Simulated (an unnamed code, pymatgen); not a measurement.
# Lattice constants of Pt: measured and computed

Pt, cubic, space group Fm3̄m (No. 225), a = 3.922 Å, as measured (doi:10.1021/ic302809v). The cell and the atoms were relaxed at zero pressure with eight functionals in the unnamed code.

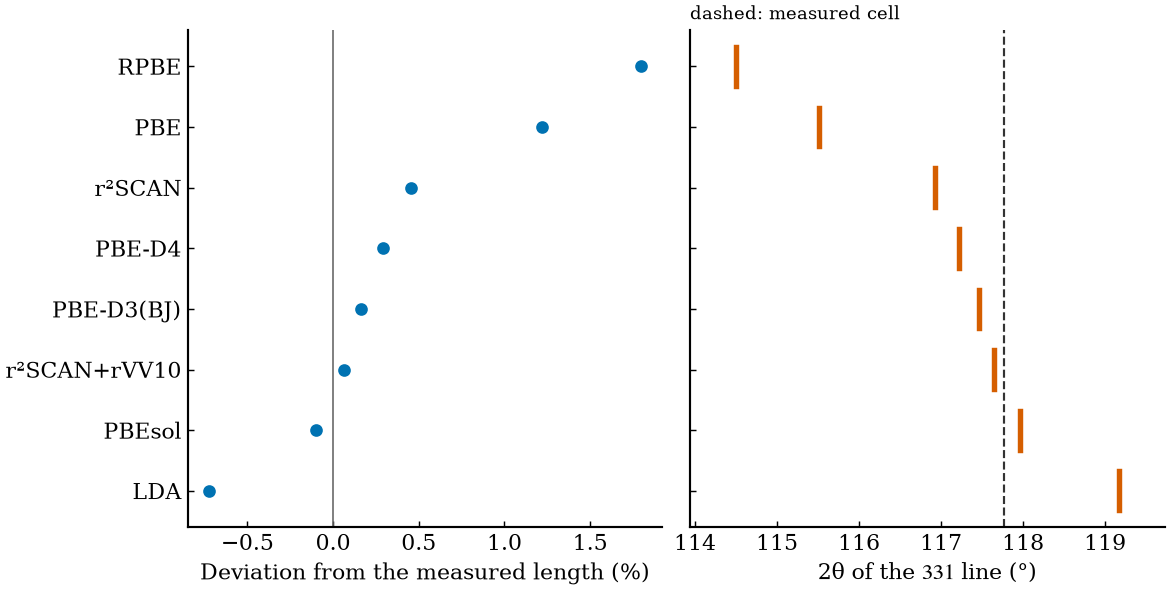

PBEsol and r²SCAN+rVV10 come closest to the measured volume (−0.3 % and +0.2 %); LDA gives the smallest cell (−2.2 %) and RPBE the largest (+5.5 %). LDA, PBEsol and PBE follow in their usual order: LDA binds most strongly, PBE least. The dispersion correction in PBE-D3(BJ) makes the cell's volume 3.1 % smaller than with PBE alone. In a powder pattern that matters: with Cu Kα₁ radiation (1.5406 Å) the (331) line stands at 117.77° for the measured cell and between 114.50° and 119.16° for the computed ones, a smaller cell giving the larger angle. The computed cells leave out thermal expansion and zero-point motion, which usually make a real cell slightly larger; the temperature of the measurement isn't recorded.

| functional | a (Å) | volume (%) |
| --- | --- | --- |
| measured | 3.922 |  |
| LDA | 3.893 | −2.2 |
| PBEsol | 3.918 | −0.3 |
| r²SCAN+rVV10 | 3.924 | +0.2 |
| PBE-D3(BJ) | 3.928 | +0.5 |
| PBE-D4 | 3.933 | +0.9 |
| r²SCAN | 3.940 | +1.4 |
| PBE | 3.970 | +3.7 |
| RPBE | 3.992 | +5.5 |

Measured cost of the runs behind these results (Pt), all on 4 threads of Arm Neoverse V1, shared host:

| program | run | level | atoms | k-mesh | cutoff | wall time |
| --- | --- | --- | --- | --- | --- | --- |
| pymatgen | X-ray powder pattern | – | – | – | – | 1.8 s |
| unnamed code | cell relaxation | PBE | 1 | 14×14×14 | 420 eV | 2.2 s |
| unnamed code | cell relaxation | LDA | 1 | 14×14×14 | 420 eV | 1.9 s |
| unnamed code | cell relaxation | PBEsol | 1 | 14×14×14 | 420 eV | 1.5 s |
| unnamed code | cell relaxation | PBE-D3(BJ) | 1 | 14×14×14 | 420 eV | 1.6 s |
| unnamed code | cell relaxation | PBE-D4 | 1 | 14×14×14 | 420 eV | 1.9 s |
| unnamed code | cell relaxation | RPBE | 1 | 14×14×14 | 420 eV | 2.7 s |
| unnamed code | cell relaxation | r2SCAN | 1 | 14×14×14 | 500 eV | 4.4 s |
| unnamed code | cell relaxation | r2SCAN+rVV10 | 1 | 14×14×14 | 500 eV | 4.5 s |
